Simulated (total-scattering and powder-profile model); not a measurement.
# G(r) of CaC₂O₄ with X-rays and with neutrons

CaC₂O₄ (space group P2/m, No. 10), with a = 6.237 Å, b = 7.487 Å, c = 9.668 Å and β = 90.9° (computed by DFT). Both functions were computed from this structure, cut at Q = 25 Å⁻¹.

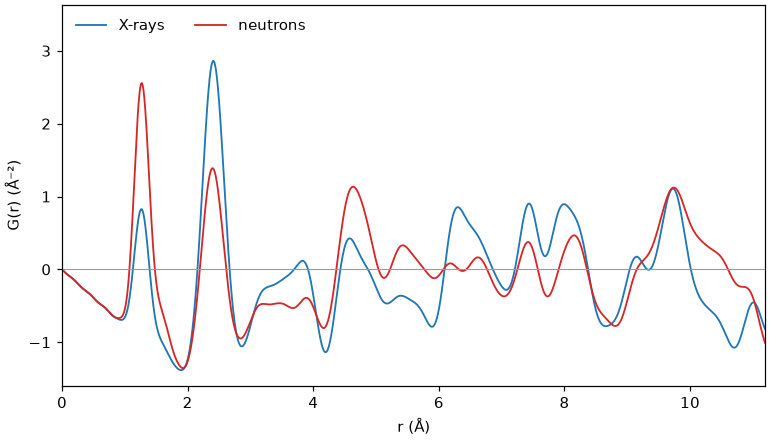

Every pair of atoms contributes at the same distance to both curves, but not with the same weight, since it counts by the product of what both atoms scatter. Ca–Ca pairs, nearest at 3.65 Å, have a weight of 4.79 with X-rays and 0.64 with neutrons (1 would be a pair of average scatterers). X-rays weigh atoms by their electrons (Ca 20, O 8 and C 6), neutrons by nuclear scattering lengths (Ca 4.7 fm, O 5.8 fm and C 6.6 fm). Whether CaC₂O₄ takes this structure at room conditions isn't tested here.
